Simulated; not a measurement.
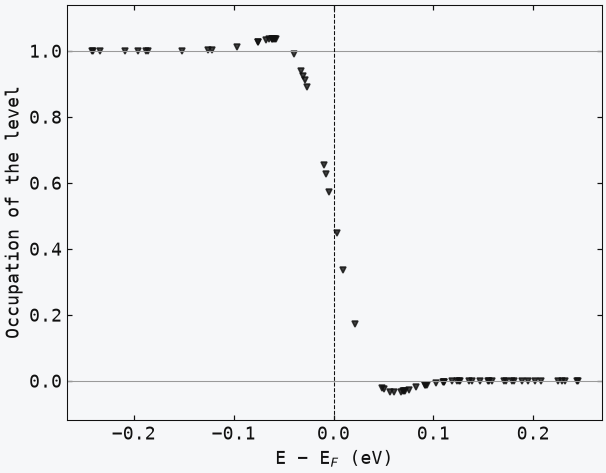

Occupations of the one-electron levels of the k mesh against their energy, from a run on NbRu, space group P4/mmm, 2 atoms in the cell, with the program.

Which smearing scheme was used (Fermi-Dirac, Gaussian, Methfessel-Paxton or cold), and about what width?

Methfessel-Paxton smearing with a width of 0.05 eV. The occupations overshoot on both sides, up to 1.035 below the Fermi level and down to −0.035 above it; for the first-order scheme these extremes (±0.035) lie 1.22 widths, here 0.06 eV, from the Fermi level.

Run time: the run behind this (2 atoms in its input) took 23 s on one thread of Arm Neoverse V2, with a peak memory of 0.44 GiB. The host was shared, so the time is rough. The program was a development build.
